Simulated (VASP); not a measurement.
# A VASP study of RbCuBr2 (SCAN + D4): structure first, properties next, part 2 of 3

Aim: relax RbCuBr2, then compute properties on the relaxed cell. The cell is invented: it takes the structure of a Materials Project entry for RbBr (space group 221 there), with some of its atoms replaced by other elements, volume scaled by an estimate. It may not be a known or stable phase. Left out of this account: 1 further run (phonons: its modes failed a check).

VASP 6.6.1; SCAN with D4; plane waves and PAW (Rb_sv, Br, Cu); invented cell.

So far, gap on the k-mesh (eV): step 3 (rough relaxation of the start cell) 1.42. The relaxed cell has a = 3.641, c = 7.757 Å (conventional setting).

**4. Full relaxation (SCAN + D4)**

Properties are meant for the cell that this level of theory prefers, so cell and atoms are relaxed first (ISIF = 3) until forces and stress are small; EDIFFG sets the threshold.

INCAR

```
SYSTEM = RbCuBr2
PREC = Accurate
ENCUT = 400
EDIFF = 1E-06
NELM = 100
ISMEAR = -1
SIGMA = 0.05
LREAL = .FALSE.
ALGO = Normal
METAGGA = SCAN
IVDW = 13
LASPH = .TRUE.
NBANDS = 23
LORBIT = 11
LWAVE = .FALSE.
LCHARG = .FALSE.
KPAR = 2
IBRION = 2
NSW = 60
ISIF = 3
EDIFFG = -0.01
```

POSCAR

```
RbCuBr2
1.0
    3.6411702630      0.0000000000      0.0000000000
    0.0000000000      3.6411702630      0.0000000000
    0.0000000000      0.0000000000      7.7566135363
Rb Br Cu
1 2 1
Direct
    0.0000000000      0.0000000000      0.5000000000
    0.5000000000      0.5000000000      0.7868557045
    0.5000000000      0.5000000000      0.2131442955
    0.0000000000      0.0000000000      0.0000000000
```

KPOINTS

```
Automatic mesh
0
Gamma
6 6 3
0 0 0
```

The projector-augmented-wave data sets are Rb_sv, Br and Cu (PBE family, release 64).

On the command line:

```sh
$ mpirun -np 2 vasp_std
```

Log:

```text
[... set-up lines as in an earlier step ...]
 entering main loop
       N       E                     dE             d eps       ncg     rms          rms(c)
DAV:   1     0.184769674366E+03    0.18477E+03   -0.12941E+04   920   0.122E+03
DAV:   2    -0.566403889413E+02   -0.24141E+03   -0.22767E+03  1020   0.295E+02
DAV:   3    -0.850261953766E+02   -0.28386E+02   -0.27654E+02  1517   0.106E+02
DAV:   4    -0.859582039243E+02   -0.93201E+00   -0.92343E+00  1190   0.165E+01
DAV:   5    -0.860139441690E+02   -0.55740E-01   -0.55714E-01  1441   0.414E+00    0.615E+00
DAV:   6    -0.779134056787E+02    0.81005E+01   -0.11162E+01  1204   0.436E+01    0.515E+00
DAV:   7    -0.774854051029E+02    0.42800E+00   -0.20068E+00  1264   0.306E+01    0.249E+00
DAV:   8    -0.774933178899E+02   -0.79128E-02   -0.58194E-01  1339   0.956E+00    0.107E+00
DAV:   9    -0.774919619788E+02    0.13559E-02   -0.74028E-02  1356   0.458E+00    0.256E-01
DAV:  10    -0.774912643935E+02    0.69759E-03   -0.83859E-03  1196   0.651E-01    0.129E-01
DAV:  11    -0.774912143108E+02    0.50083E-04   -0.11901E-03  1374   0.444E-01    0.442E-02
DAV:  12    -0.774912537004E+02   -0.39390E-04   -0.11694E-04  1372   0.115E-01    0.176E-02
DAV:  13    -0.774912681861E+02   -0.14486E-04   -0.15939E-05  1264   0.368E-02    0.553E-03
DAV:  14    -0.774912674844E+02    0.70170E-06   -0.26393E-06  1006   0.230E-02
   1 F= -.77771743E+02 E0= -.77771743E+02  d E =-.777717E+02
 curvature:   0.00 expect dE= 0.000E+00 dE for cont linesearch  0.000E+00
 trial: gam= 0.00000 g(F)=  0.192E-06 g(S)=  0.234E-02 ort = 0.000E+00 (trialstep = 0.100E+01)
 search vector abs. value=  0.234E-02
 bond charge predicted
       N       E                     dE             d eps       ncg     rms          rms(c)
DAV:   1    -0.775129787595E+02   -0.21711E-01   -0.51927E-01   942   0.954E+00    0.108E+00
DAV:   2    -0.774942762037E+02    0.18703E-01   -0.16025E-01  1087   0.689E+00    0.304E-01
DAV:   3    -0.774906830968E+02    0.35931E-02   -0.21654E-02  1162   0.307E+00    0.206E-01
DAV:   4    -0.774899308806E+02    0.75222E-03   -0.32858E-03  1292   0.422E-01    0.695E-02
DAV:   5    -0.774899712864E+02   -0.40406E-04   -0.28060E-04  1381   0.286E-01    0.270E-02
DAV:   6    -0.774899943988E+02   -0.23112E-04   -0.60287E-05  1572   0.771E-02    0.102E-02
DAV:   7    -0.774899916564E+02    0.27423E-05   -0.44133E-06  1286   0.159E-02    0.379E-03
DAV:   8    -0.774899954700E+02   -0.38136E-05   -0.91349E-07   720   0.154E-02    0.764E-04
DAV:   9    -0.774899956067E+02   -0.13671E-06   -0.20917E-07   649   0.807E-03
   2 F= -.77772760E+02 E0= -.77772760E+02  d E =-.101626E-02
 trial-energy change:   -0.001016  1 .order   -0.001029   -0.002336    0.000278
 step:   0.8909(harm=  0.8938)  dis= 0.00006  next Energy=   -77.772775 (dE=-0.103E-02)
 bond charge predicted
       N       E                     dE             d eps       ncg     rms          rms(c)
DAV:   1    -0.774905251220E+02   -0.52965E-03   -0.62101E-03   998   0.105E+00    0.116E-01
DAV:   2    -0.774903533814E+02    0.17174E-03   -0.18095E-03  1157   0.766E-01    0.320E-02
DAV:   3    -0.774902911698E+02    0.62212E-04   -0.23775E-04  1161   0.309E-01    0.225E-02
DAV:   4    -0.774902790586E+02    0.12111E-04   -0.39176E-05  1410   0.518E-02    0.724E-03
DAV:   5    -0.774902697598E+02    0.92988E-05   -0.19913E-06   947   0.216E-02    0.308E-03
DAV:   6    -0.774902658307E+02    0.39292E-05   -0.79484E-07   614   0.781E-03    0.114E-03
DAV:   7    -0.774902664544E+02   -0.62376E-06   -0.22038E-07   621   0.569E-03
   3 F= -.77772781E+02 E0= -.77772781E+02  d E =-.103738E-02
 curvature:  -0.45 expect dE=-0.870E-05 dE for cont linesearch -0.210E-05
 trial: gam=-0.03657 g(F)=  0.485E-05 g(S)=  0.146E-04 ort = 0.105E-03 (trialstep = 0.978E+00)
 search vector abs. value=  0.149E-04
 reached required accuracy - stopping structural energy minimisation
```

Run time: 3.9 min. Hardware: 2 MPI ranks of AMD EPYC 7R43, shared host; peak memory 0.32 GiB.

OUTCAR, selected parts (step 4):

```text
  LATTYP: Found a simple tetragonal cell.
 ALAT       =     3.6411702630
 C/A-ratio  =     2.1302529066

The static configuration has the point symmetry D_4h.

 Found     20 irreducible k-points:

   k-points           NKPTS =     20   k-points in BZ     NKDIM =     20   number of bands    NBANDS=     23

   dimension x,y,z NGX =    24 NGY =   24 NGZ =   54
   dimension x,y,z NGXF=    48 NGYF=   48 NGZF=  108

   ENCUT  =  400.0 eV  29.40 Ry    5.42 a.u.   5.94  5.94 12.65*2*pi/ulx,y,z

   NELECT =      34.0000    total number of electrons

 E-fermi :   2.8570

 k-point     1 :       0.0000    0.0000    0.0000
  band No.  band energies     occupation
    ...
     13       1.2703      2.00000
     14       1.4728      2.00000
     15       1.6375      2.00000
     16       1.9991      2.00000
     17       1.9991      2.00000
     18       3.5081      0.00000
     19       6.3829      0.00000
     20       6.9214      0.00000
     21       7.4215      0.00000
     22      10.1313      0.00000
    ...

 k-point     2 :       0.1667    0.0000    0.0000
  band No.  band energies     occupation
    ...
     13       1.3598      2.00000
     14       1.5382      2.00000
     15       1.7372      2.00000
     16       1.8654      2.00000
     17       1.9324      2.00000
     18       4.3366      0.00000
     19       6.5331      0.00000
     20       7.6391      0.00000
     21       7.9977      0.00000
     22       8.9278      0.00000
    ...

  DFT-D4 for vdW energy calculation

  Edisp (eV):   -0.28251

  Total       0.00832     0.00832    -0.03279     0.00000     0.00000     0.00000
  in kB       0.13061     0.13061    -0.51475     0.00000     0.00000     0.00000
  external pressure =       -0.08 kB  Pullay stress =        0.00 kB

  energy-cutoff  :      400.00
  volume of cell :      102.05
      direct lattice vectors                 reciprocal lattice vectors
     3.634130301  0.000000000 -0.000000000     0.275169000  0.000000000  0.000000000
     0.000000000  3.634130301 -0.000000000     0.000000000  0.275169000  0.000000000
     0.000000000 -0.000000000  7.726687961     0.000000000  0.000000000  0.129421559

 POSITION                                       TOTAL-FORCE (eV/Angst)
 -----------------------------------------------------------------------------------
      0.00000     -0.00000      3.86334         0.000000      0.000000     -0.000000
      1.81707      1.81707      6.07985         0.000000      0.000000     -0.007087
      1.81707      1.81707      1.64684        -0.000000     -0.000000      0.007087
      0.00000      0.00000     -0.00000         0.000000      0.000000     -0.000000
 -----------------------------------------------------------------------------------
    total drift:                                0.000000     -0.000000     -0.000000

  FREE ENERGIE OF THE ION-ELECTRON SYSTEM (eV)
  ---------------------------------------------------
  free  energy   TOTEN  =       -77.7727807642 eV

  energy  without entropy=      -77.7727806959  energy(sigma->0) =      -77.77278073

 total charge
# of ion       s       p       d       tot
------------------------------------------
    1        1.947   5.418   0.035   7.401
    2        1.619   3.295   0.012   4.925
    3        1.619   3.295   0.012   4.925
    4        0.144   0.084   9.472   9.700
--------------------------------------------------
tot          5.329  12.092   9.530  26.951

[... 2 parts as in an earlier step ...]

[... 7 further parts left out ...]
```

CONTCAR:

```
RbCuBr2
   1.00000000000000
     3.6341303008222066    0.0000000000000000   -0.0000000000000000
     0.0000000000000000    3.6341303008222066   -0.0000000000000000
     0.0000000000000000   -0.0000000000000000    7.7266879608338437
  Rb              Br              Cu
     1     2     1
Direct
     0.0000000000000000    0.0000000000000000    0.5000000000000000
     0.5000000000000000    0.5000000000000000    0.7868635176831837
     0.5000000000000000    0.5000000000000000    0.2131364823168163
     0.0000000000000000    0.0000000000000000    0.0000000000000000
```

Step by step:

```
step  energy less that of the first step (eV)  largest force (eV/Å)  pressure (GPa)  volume (Å³)
   1                                   0.0000                0.0014           -0.37       102.84
   2                                  -0.0010                0.0084            0.06       101.95
   3                                  -0.0010                0.0071           -0.01       102.05
```

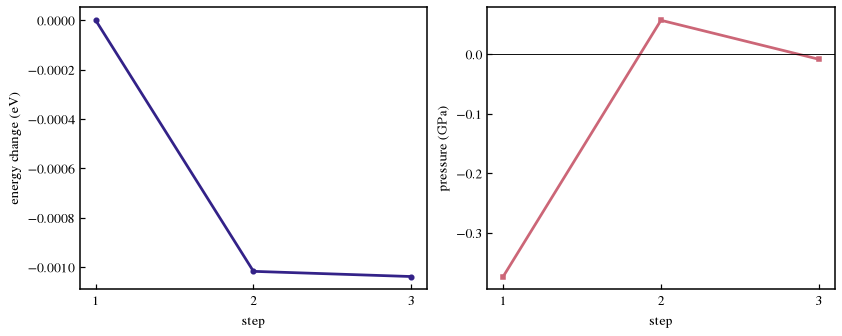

Energy and pressure along the relaxation.

```
conventional cell, symmetrised  before  after  change
                         a (Å)   3.641  3.634  -0.2 %
                         b (Å)   3.641  3.634  -0.2 %
                         c (Å)   7.757  7.727  -0.4 %
              volume (Å³/atom)   25.71  25.51  -0.8 %
```

Final coordinates:

```xyz
4
Lattice="3.6341 0.0000 0.0000 0.0000 3.6341 0.0000 0.0000 0.0000 7.7267" Properties=species:S:1:pos:R:3 pbc="T T T"
Rb    0.0000    0.0000    3.8633
Br    1.8171    1.8171    6.0798
Br    1.8171    1.8171    1.6468
Cu    0.0000    0.0000    0.0000
```

This step gave:

* irreducible k-points: 20
* free energy (TOTEN): -77.7728 eV
* Fermi energy: 2.857 eV
* pressure: -0.008451 GPa
* valence top at k: 0.5, 0, 0.3333
* SCF cycles over all ionic steps: 30
* gap on the k-mesh: 1.445 eV
* least direct gap on the k-mesh: 1.509 eV

It ends with a largest force of 0.007 eV/Å and a pressure of -0.01 GPa.

**5. Density, ELF and potential (SCAN + D4)**

The relaxed cell gets a fresh self-consistent run, on a basis set for its own volume, to fix the density and to check the remaining stress.

Edit INCAR of step 4 so:

```diff
@@ -15,7 +15,5 @@
 LWAVE = .FALSE.
-LCHARG = .FALSE.
-KPAR = 2
-IBRION = 2
-NSW = 60
-ISIF = 3
-EDIFFG = -0.01
+LCHARG = .TRUE.
+ISIF = 2
+LELF = .TRUE.
+LVHAR = .TRUE.
```

POSCAR

```
RbCuBr2
1.0
    3.6341303008      0.0000000000      0.0000000000
    0.0000000000      3.6341303008      0.0000000000
    0.0000000000      0.0000000000      7.7266879608
Rb Br Cu
1 2 1
Direct
    0.0000000000      0.0000000000      0.5000000000
    0.5000000000      0.5000000000      0.7868635177
    0.5000000000      0.5000000000      0.2131364823
    0.0000000000      0.0000000000      0.0000000000
```

KPOINTS is that of step 4.

On the command line:

```sh
$ mpirun -np 2 vasp_std
```

Log:

```text
[banner, memory and clock lines left out]
running    2 mpi-ranks, on    1 nodes
 distrk:  each k-point on    2 cores,    1 groups
 distr:  one band on    1 cores,    2 groups

 POSCAR found type information on POSCAR RbBrCu
 POSCAR found :  3 types and       4 ions
 [... a notice as in an earlier step ...]

 LDA part: xc-table for (None), standard interpolation
|                                                                             |
|           W    W    AA    RRRRR   N    N  II  N    N   GGGG   !!!           |
|           W    W   A  A   R    R  NN   N  II  NN   N  G    G  !!!           |
|           W    W  A    A  R    R  N N  N  II  N N  N  G       !!!           |
|           W WW W  AAAAAA  RRRRR   N  N N  II  N  N N  G  GGG   !            |
|           WW  WW  A    A  R   R   N   NN  II  N   NN  G    G                |
|           W    W  A    A  R    R  N    N  II  N    N   GGGG   !!!           |
|                                                                             |
|     The number of bands has been changed from the values supplied in        |
|     The orbitals not found in the WAVECAR file will be initialized with     |
|     random numbers, which is usually adequate. For correlated               |
|     calculations, however, you should redo the groundstate calculation.     |
|     I found NBANDS = 23. Now, NBANDS = 24.                                  |
|                                                                             |

 POSCAR, INCAR and KPOINTS ok, starting setup
 FFT: planning ... GRIDC
 FFT: planning ... GRID_SOFT
 FFT: planning ... GRID
 WAVECAR not read
 entering main loop
       N       E                     dE             d eps       ncg     rms          rms(c)
DAV:   1     0.178251750147E+03    0.17825E+03   -0.12939E+04   960   0.117E+03
DAV:   2    -0.581027248111E+02   -0.23635E+03   -0.22040E+03  1048   0.290E+02
DAV:   3    -0.849897564820E+02   -0.26887E+02   -0.25902E+02  1568   0.100E+02
DAV:   4    -0.859604933102E+02   -0.97074E+00   -0.96344E+00  1240   0.166E+01
DAV:   5    -0.860129801131E+02   -0.52487E-01   -0.52461E-01  1544   0.366E+00    0.627E+00
DAV:   6    -0.779166957798E+02    0.80963E+01   -0.10888E+01  1288   0.420E+01    0.518E+00
DAV:   7    -0.774816616900E+02    0.43503E+00   -0.19775E+00  1320   0.298E+01    0.250E+00
DAV:   8    -0.774909896222E+02   -0.93279E-02   -0.57517E-01  1440   0.921E+00    0.108E+00
DAV:   9    -0.774887284915E+02    0.22611E-02   -0.75276E-02  1456   0.465E+00    0.245E-01
DAV:  10    -0.774880866908E+02    0.64180E-03   -0.75004E-03  1272   0.610E-01    0.129E-01
DAV:  11    -0.774880284320E+02    0.58259E-04   -0.11424E-03  1520   0.392E-01    0.508E-02
DAV:  12    -0.774880591951E+02   -0.30763E-04   -0.12201E-04  1512   0.136E-01    0.186E-02
DAV:  13    -0.774880726186E+02   -0.13424E-04   -0.15794E-05  1224   0.304E-02    0.467E-03
DAV:  14    -0.774880728670E+02   -0.24838E-06   -0.18209E-06   968   0.157E-02
   1 F= -.77770587E+02 E0= -.77770587E+02  d E =-.667430E-07
```

Wall time 2.1 min (2 MPI ranks); peak memory 0.25 GiB; 4.2 min of CPU time.

From OUTCAR (step 5):

```text
  LATTYP: Found a simple tetragonal cell.
 ALAT       =     3.6341303008
 C/A-ratio  =     2.1261449979

The static configuration has the point symmetry D_4h.

 Found     20 irreducible k-points:

   k-points           NKPTS =     20   k-points in BZ     NKDIM =     20   number of bands    NBANDS=     24

   dimension x,y,z NGX =    24 NGY =   24 NGZ =   50
   dimension x,y,z NGXF=    48 NGYF=   48 NGZF=  100

   ENCUT  =  400.0 eV  29.40 Ry    5.42 a.u.   5.93  5.93 12.60*2*pi/ulx,y,z

   NELECT =      34.0000    total number of electrons

 E-fermi :   2.8552

 k-point     1 :       0.0000    0.0000    0.0000
  band No.  band energies     occupation
    ...
     13       1.2734      2.00000
     14       1.4818      2.00000
     15       1.6325      2.00000
     16       1.9969      2.00000
     17       1.9969      2.00000
     18       3.5075      0.00000
     19       6.3825      0.00000
     20       6.9212      0.00000
     21       7.4213      0.00000
     22      10.1318      0.00000
    ...

 k-point     2 :       0.1667    0.0000    0.0000
  band No.  band energies     occupation
    ...
     13       1.3640      2.00000
     14       1.5465      2.00000
     15       1.7326      2.00000
     16       1.8631      2.00000
     17       1.9303      2.00000
     18       4.3361      0.00000
     19       6.5327      0.00000
     20       7.6389      0.00000
     21       7.9976      0.00000
     22       8.9288      0.00000
    ...

  DFT-D4 for vdW energy calculation

  Edisp (eV):   -0.28251

  Total      -0.11463    -0.11463     0.02464     0.00000    -0.00000    -0.00000
  in kB      -1.79977    -1.79977     0.38679     0.00000    -0.00000    -0.00000
  external pressure =       -1.07 kB  Pullay stress =        0.00 kB

  energy-cutoff  :      400.00
  volume of cell :      102.05
      direct lattice vectors                 reciprocal lattice vectors
     3.634130301  0.000000000  0.000000000     0.275169000  0.000000000  0.000000000
     0.000000000  3.634130301  0.000000000     0.000000000  0.275169000  0.000000000
     0.000000000  0.000000000  7.726687961     0.000000000  0.000000000  0.129421559

 POSITION                                       TOTAL-FORCE (eV/Angst)
 -----------------------------------------------------------------------------------
      0.00000      0.00000      3.86334         0.000000     -0.000000      0.000000
      1.81707      1.81707      6.07985        -0.000000     -0.000000     -0.001108
      1.81707      1.81707      1.64684         0.000000      0.000000      0.001108
      0.00000      0.00000      0.00000         0.000000     -0.000000      0.000000
 -----------------------------------------------------------------------------------
    total drift:                                0.000000     -0.000000      0.000000

  FREE ENERGIE OF THE ION-ELECTRON SYSTEM (eV)
  ---------------------------------------------------
  free  energy   TOTEN  =       -77.7705871768 eV

  energy  without entropy=      -77.7705871100  energy(sigma->0) =      -77.77058714

 total charge
# of ion       s       p       d       tot
------------------------------------------
    1        1.947   5.418   0.035   7.401
    2        1.619   3.295   0.012   4.925
    3        1.619   3.295   0.012   4.925
    4        0.144   0.084   9.471   9.699
--------------------------------------------------
tot          5.329  12.092   9.530  26.951

[... 2 parts as in an earlier step ...]

[... 6 further parts left out ...]
```

Numbers from this step:

```yaml
scf_cycles: 14
bands: 24
free_energy_toten: -77.7706 eV
fermi_energy: 2.855 eV
pressure: -0.1071 GPa
gap_on_the_k_mesh: 1.448 eV
least_direct_gap_on_the_k_mesh: 1.511 eV
```

Valence electrons inside each PAW sphere by angular momentum. Sphere charges, by row:

```
atom  s (e)  p (e)  d (e)  tot (e)
 Rb1  1.947  5.418  0.035    7.401
 Br2  1.619  3.295  0.012    4.925
 Br3  1.619  3.295  0.012    4.925
 Cu4  0.144  0.084  9.471    9.699
```

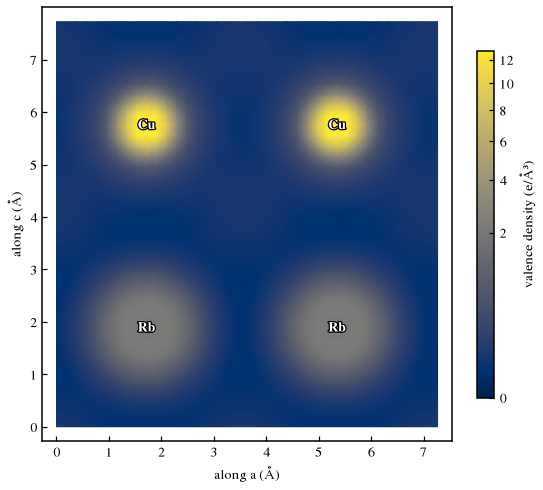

Valence density in the ac plane at fractional y = 0.000, with atoms of Rb and Cu within 0.2 Å of it. It is the smooth field of the valence electrons, not physical close to the nuclei. The map starts off the cell's origin, so that atoms lie inside it. The colour scale is stretched toward low values.

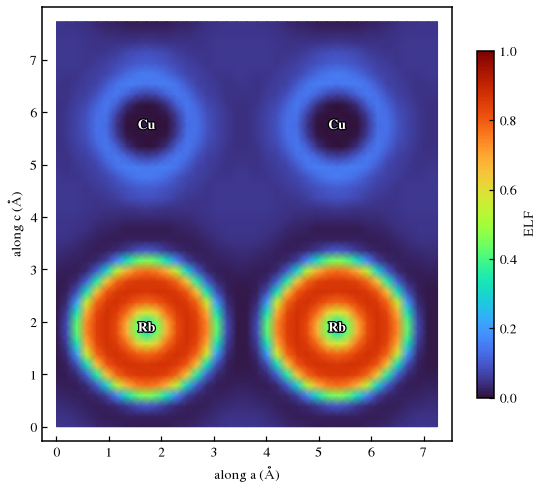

ELF in the ac plane at fractional y = 0.000, with atoms of Rb and Cu within 0.2 Å of it. It is the smooth field of the valence electrons, not physical close to the nuclei. The map starts off the cell's origin, so that atoms lie inside it.

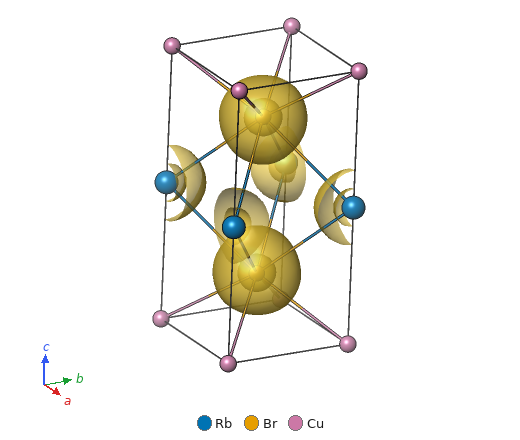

Surface of ELF = 0.8.

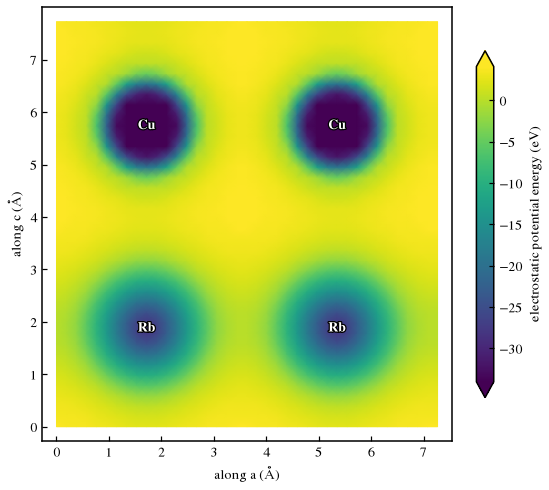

Electrostatic potential energy in the ac plane at fractional y = 0.000, with atoms of Rb and Cu within 0.2 Å of it. With pseudopotentials it is smooth inside the atoms' cores, unlike the true potential. The map starts off the cell's origin, so that atoms lie inside it.

In this run the pressure is -0.11 GPa, small enough to go on.

(Continued in part 3 of 3.)

[Lines on the potential files, build, host, timing and source positions are cut from VASP's logs without a mark.]

[Logs are printed without paths, hosts, clocks, repeated set-up lines and the standing remarks that a program may print on its own settings, such as how far it seeks lower states.]

[Hosts, paths, dates, database ids (printed as entryN), source tags and the programs' standing remarks are cut or masked in the printed files.]

[A measured line is paired with the nearest computed mode of its activity, which favours agreement.]

[In band tables of VASP the shares of atoms and orbitals are scaled to a sum of 1 inside the atoms' spheres.]
